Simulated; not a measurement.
**Single-point calculation, with input and output: Sr₂H₃NO₆**

- system: Sr₂H₃NO₆ (12 atoms in the cell)
- method: DFT PBE+D3(BJ), scalar-relativistic, plane waves, PAW, no spin polarisation

The structure derives from an entry of the Crystallography Open Database. Figures and captions count atoms from 1; the log counts them from 0 in places.

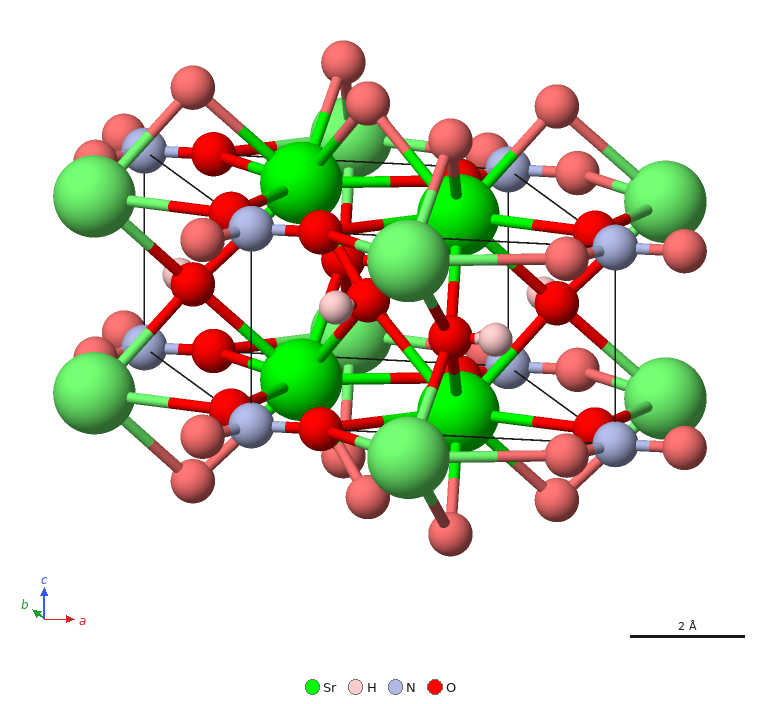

Figure 1. The input geometry (ball-and-stick view of the cell of the calculation, seen slightly off an axis; neighbours outside the cell are drawn fainter).

**Results in brief**

```tsv
quantity	value
outcome	converged
space group (tolerance 0.01 Å)	P-62m (189)
electrons treated	64
free energy	−10927.7197 eV
Fermi energy	5.889 eV
gap on the k-point mesh	3.20 eV
pressure	12.79 GPa
largest force (length of the vector)	12.615 eV/Å
hardware	2 threads of Arm Neoverse V2, 24 GiB of memory available, shared host
wall time	2.9 s (CPU time 5.7 s)
peak memory	0.36 GiB
```

**The input**
```yaml
crystal:
  lattice:
    - [6.6037, 0.0, 0.0]
    - [-3.30185, 5.718971959, 0.0]
    - [0.0, 0.0, 3.5585]
  atoms:
    - { symbol: Sr, position: [0.6666666667, 0.3333333333, 0.0] }
    - { symbol: Sr, position: [0.3333333333, 0.6666666667, 0.0] }
    - { symbol: H, position: [0.3291, 0.3291, 0.5] }
    - { symbol: H, position: [0.0, 0.6709, 0.5] }
    - { symbol: H, position: [0.6709, 0.0, 0.5] }
    - { symbol: "N", position: [0.0, 0.0, 0.0] }
    - { symbol: O, position: [0.0, 0.19, 0.0] }
    - { symbol: O, position: [0.19, 0.0, 0.0] }
    - { symbol: O, position: [0.81, 0.81, 0.0] }
    - { symbol: O, position: [0.4532, 0.4532, 0.5] }
    - { symbol: O, position: [0.0, 0.5468, 0.5] }
    - { symbol: O, position: [0.5468, 0.0, 0.5] }
basis:
  ecutwfc: 420
kpoints:
  mp_grid: { grid: [3, 3, 6] }
hamiltonian:
  xc: pbe
  dispersion: d3bj
scf:
  occupations: { method: gaussian, width: 0.1 }
output:
  forces: true
  stress: true
  eigenvalues: true
```

Launched with:
```bash
dft run input.yaml --threads 2 --pin off --max-ram 5120MiB --backend cpu --events-out ev --progress --plain --runs-dir out
```

**The program's output**
```
Engine: dft, aarch64-unknown-linux-gnu
Pseudopotentials: kind: paw
Pseudopotential: Sr, paw, valence charge 10, recommended cutoff 420 eV (normal), Sr.paw
Pseudopotential: H, paw, valence charge 1, recommended cutoff 420 eV (normal), H.paw
Pseudopotential: N, paw, valence charge 5, recommended cutoff 420 eV (normal), N.paw
Pseudopotential: O, paw, valence charge 6, recommended cutoff 420 eV (normal), O.paw
Functional definition: PBE
  parameter kappa = 0.804
  parameter beta = 0.06672455060314922
  exchange = pbe_x(kappa = kappa, mu = beta*pi^2/3)
  correlation = pbe_c(beta = beta)
Crystal: 12 atoms, lattice volume = 134.392 Å³
Basis set: ecut = 420 eV, 2615 PW (Γ), exchange–correlation on 90×90×48 points (8 copies of the dense FFT grid, shifted against one another)
Bands: 44, of which v1, the nominal top of the filled ones, is band 32 counted from 1 (31 counted from 0)
Symmetry: 12 space group operations
Space group: P-62m (ITA 189), of the structure as read, at distance tolerance 5.1e-5 Å
k-points: 12 of 54 (time reversal used)
Non-local potential: Sr, projectors of the file, l = 0: 3, l = 1: 2, l = 2: 2
Non-local potential: H, projectors of the file, l = 0: 2, l = 1: 1
Non-local potential: N, projectors of the file, l = 0: 2, l = 1: 2, l = 2: 1
Non-local potential: O, projectors of the file, l = 0: 2, l = 1: 2, l = 2: 1
PAW form: soft (Blöchl's): semilocal exchange-correlation on the pseudo side does not see the compensation charge
PAW one-centre angular grid: Sr, 110 points (default); XC on 64 Gauss nodes
PAW one-centre angular grid: H, 110 points (default); XC on 64 Gauss nodes
PAW one-centre angular grid: N, 110 points (default); XC on 64 Gauss nodes
PAW one-centre angular grid: O, 110 points (default); XC on 64 Gauss nodes
Initial density: superposition of atomic densities (neutral atoms: chi_scale 0, normalization atom), corrected by the library's trained network
Initial wavefunctions: pseudopotential atomic-orbital guess
Functional: x = pbe(κ = 0.804, μ = 0.2195149727645171), c = pbe(β = 0.06672455060314922)
SCF iter   1: F=—  HF=-10927.722104 eV  |F-HF|=—  |Δ(HF+E_count)|=         —  Δρ=2.01e-3  dr2=2.98e-3  ethr=1.77e-3  ⟨swp⟩=8.4  Hψ=2843  notcnv=0  defer=34
preconditioner: auto → Resta (q_TF=auto, 2.411 Å⁻¹)  ε∞=3.2  [insulator: Δε(μ)=3.256 eV  Ē_g=16.443 eV  σ=0.100 eV  W_gap=1.00  n_scr=32 (ndim 8)  ℏωp=24.4 eV  f_vac=0.039  D(μ)=0.00/eV (n_scr^D=0)  ε∞_Penn≈3.2]
SCF iter   2: F=—  HF=-10927.720728 eV  |F-HF|=—  |Δ(HF+E_count)|=   1.38e-3  Δρ=1.13e-3  dr2=1.04e-3  ethr=4.65e-6  ⟨swp⟩=3.0  Hψ=1145  notcnv=0  defer=36
SCF iter   3: F=—  HF=-10927.719947 eV  |F-HF|=—  |Δ(HF+E_count)|=   7.81e-4  Δρ=5.39e-4  dr2=2.87e-4  ethr=1.62e-6  ⟨swp⟩=2.0  Hψ=628  notcnv=0  defer=13
automatic band count: iteration 3 solves 41 bands in place of 44: the levels show a gap, and the empty bands left out lie too high to hold charge; the band table lists the bands solved (type scf.n_extra_bands for more)
SCF iter   4: F=—  HF=-10927.720016 eV  |F-HF|=—  |Δ(HF+E_count)|=   6.88e-5  Δρ=2.01e-4  dr2=5.00e-5  ethr=4.49e-7  ⟨swp⟩=2.0  Hψ=776  notcnv=0  defer=13
SCF iter   5: F=—  HF=-10927.719748 eV  |F-HF|=—  |Δ(HF+E_count)|=   2.67e-4  Δρ=9.64e-5  dr2=1.01e-5  ethr=7.81e-8  ⟨swp⟩=2.0  Hψ=807  notcnv=0  defer=13
SCF iter   6: F=—  HF=-10927.719747 eV  |F-HF|=—  |Δ(HF+E_count)|=   1.30e-6  Δρ=3.41e-5  dr2=1.63e-6  ethr=1.58e-8  ⟨swp⟩=2.0  Hψ=784  notcnv=0  defer=13
SCF iter   7: F=—  HF=-10927.719747 eV  |F-HF|=—  |Δ(HF+E_count)|=   4.25e-8  Δρ=1.12e-5  dr2=1.59e-7  ethr=2.54e-9  ⟨swp⟩=2.0  Hψ=654  notcnv=0  defer=13
SCF iter   8: F=-10927.719747 eV  HF=-10927.719747 eV  |F-HF|=8.08e-9  |Δ(HF+E_count)|=   3.31e-8  Δρ=2.88e-6  dr2=5.61e-9  ethr=1.56e-10  ⟨swp⟩=12.0  Hψ=2612  notcnv=0
SCF 1 converged in 8 iterations: F = -10927.719747 eV  dr2 = 5.61e-9
  greatest PAW one-centre occupation: 0.987 electrons in one spin orbital (limit 2), on the Sr atom at site 1 (counted from 0), in its partial waves of l = 0
```

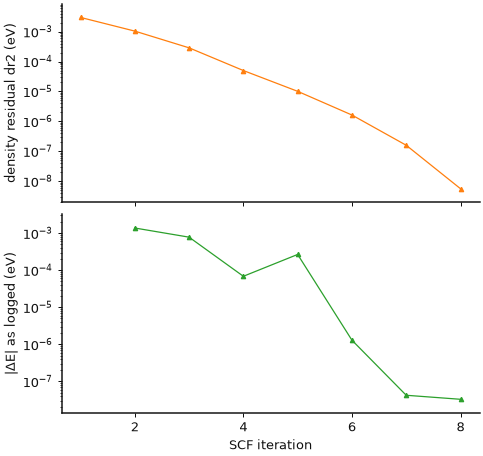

Figure 2. Convergence of the self-consistent field: density residual dr2 and size of the energy change against the SCF iteration. The residual falls at every step.

```
SCF converged after 8 iterations
Free energy (F): -10927.719747 eV
Harris-Foulkes:  -10927.719747 eV  (|F-HF|=8.08e-9)
Internal energy: -10927.719747 eV  (E = F + TS)
E sigma→0 (E₀):  -10927.719747 eV
Fermi energy:    5.889294 eV
--- Per-component energies (eV) ---
  E_band       = -370.712127
  E_kinetic    = 1734.607250
  E_local      = -4002.990772  (includes V_loc(G=0)·N_el)
  E_nonlocal   = 749.633082
  E_hartree    = 1236.436080
  E_xc         = -878.585792
  E_vxc        = -1002.644614  (∫ρ·V_xc dr)
  E_paw        = -6471.129756  (= ΣΔE_a)
  E_vpaw       = -322.198398  (= ΣTr[D̂ρ^β])
  E_aug_tail   = 0.009529  (compensation charges beyond the density's cutoff)
  E_ewald      = -3294.247604
  E_disp       = -1.451765  (pairwise vdW)
  E_smearing   = -0.000000  (= −TS)
  E_closure    = 0.000000  (closes the sum)
  Σ components = -10927.719747   (vs F -10927.719747, Δ=0.00e0)
--- Forces (eV/Å), atoms counted from 1 ---
  atom   1  Sr     0.00000000     0.00000000     0.00000000
  atom   2  Sr    -0.00000000    -0.00000000     0.00000000
  atom   3  H     -6.30734887   -10.92464871     0.00000000
  atom   4  H     -6.30734887    10.92464871     0.00000000
  atom   5  H     12.61469775     0.00000000    -0.00000000
  atom   6  N     -0.00000000    -0.00000000     0.00000000
  atom   7  O     -0.19681323     0.34089052     0.00000000
  atom   8  O      0.39362646     0.00000000    -0.00000000
  atom   9  O     -0.19681323    -0.34089052     0.00000000
  atom  10  O      6.23249475    10.79499756    -0.00000000
  atom  11  O      6.23249475   -10.79499756    -0.00000000
  atom  12  O    -12.46498950     0.00000000     0.00000000
  max |Σ_I F_I| component: 3.55e-15 eV/Å
--- Stress (GPa, compression-positive) ---
       19.156080      -0.000000      -0.000000
       -0.000000      19.156080      -0.000000
       -0.000000      -0.000000       0.060951
  P = ⅓ Tr σ = 12.7910 GPa (127.910 kbar)
--- Band table (eV; the first three rows and the last of 12) ---
  k-point 0: bands = ["-27.3421", "-27.2970", "-21.6054", "-16.0272", "-16.0272", "-13.7552", "-13.7552", "-13.6377", "-9.3986", "-9.3986", "-9.1779", "-9.1779", "-9.1224", "-9.0266", "-5.3970", "-3.4131", "-3.1049", "-3.1049", "-0.0739", "-0.0739", "0.2368", "2.1852", "2.1852", "2.3995", "2.6464", "2.6464", "3.7274", "3.7274", "3.9109", "4.1848", "4.1848", "4.2345", "8.0534", "9.8043", "10.4488", "12.1082", "12.1082", "13.0737", "13.2315", "13.6063", "13.6063"]
  k-point 1: bands = ["-27.3274", "-27.2845", "-21.5963", "-16.0194", "-16.0194", "-13.7080", "-13.7053", "-13.7053", "-9.3903", "-9.3903", "-9.2317", "-9.2317", "-9.2044", "-9.1363", "-5.3914", "-3.5491", "-3.0881", "-3.0881", "-0.1026", "-0.1026", "0.3125", "2.0941", "2.0941", "2.5981", "2.5981", "2.7219", "3.6879", "3.6879", "3.9161", "3.9235", "4.0561", "4.0561", "7.8641", "10.4575", "11.0922", "12.4918", "12.4918", "13.4565", "13.4565", "13.5680", "13.8631"]
  k-point 2: bands = ["-27.2977", "-27.2592", "-21.5779", "-16.0037", "-16.0037", "-13.8491", "-13.6002", "-13.6002", "-9.5379", "-9.4603", "-9.4603", "-9.2577", "-9.2577", "-9.1564", "-5.3812", "-3.8049", "-3.0526", "-3.0526", "-0.1778", "-0.1778", "0.4626", "1.9511", "1.9511", "2.4921", "2.4921", "3.3546", "3.3607", "3.6374", "3.6374", "3.8021", "3.8021", "3.9259", "7.5996", "11.7481", "12.6110", "12.6811", "12.6811", "13.3986", "13.3986", "13.4408", "13.4408"]
  k-point 11: bands = ["-27.2645", "-27.2645", "-21.5711", "-15.9919", "-15.9919", "-13.7408", "-13.7408", "-13.5496", "-9.6015", "-9.4203", "-9.4203", "-9.3806", "-9.3806", "-9.2133", "-5.1918", "-3.9779", "-3.1297", "-3.1297", "0.0733", "0.1936", "0.1936", "1.7136", "1.7136", "2.2100", "2.2100", "3.5331", "3.5453", "3.6470", "3.6470", "3.7276", "3.7276", "3.8845", "7.6150", "12.0009", "12.8083", "13.0268", "13.0268", "13.0417", "13.0418", "14.1632", "14.3035"]
```

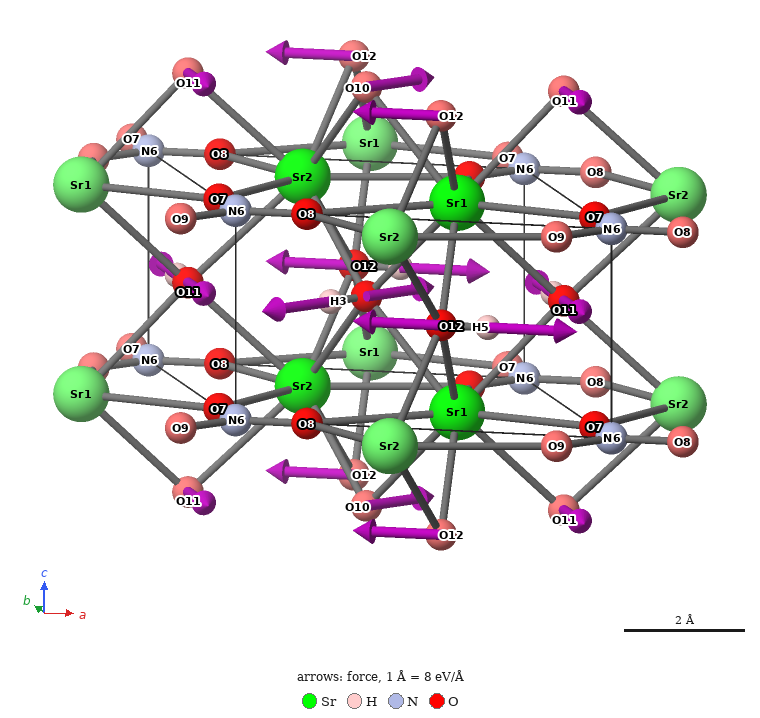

Figure 3. Forces on the atoms as pink arrows (ball-and-stick view of the cell of the calculation, seen slightly off an axis; neighbours outside the cell are drawn fainter; atoms are numbered from 1 in the order of the input); the smallest are left out. The largest act on all 3 H atoms (12.61 eV/Å); O10, O11, O12 (12.46 eV/Å). The geometry is not a stationary point of this energy.
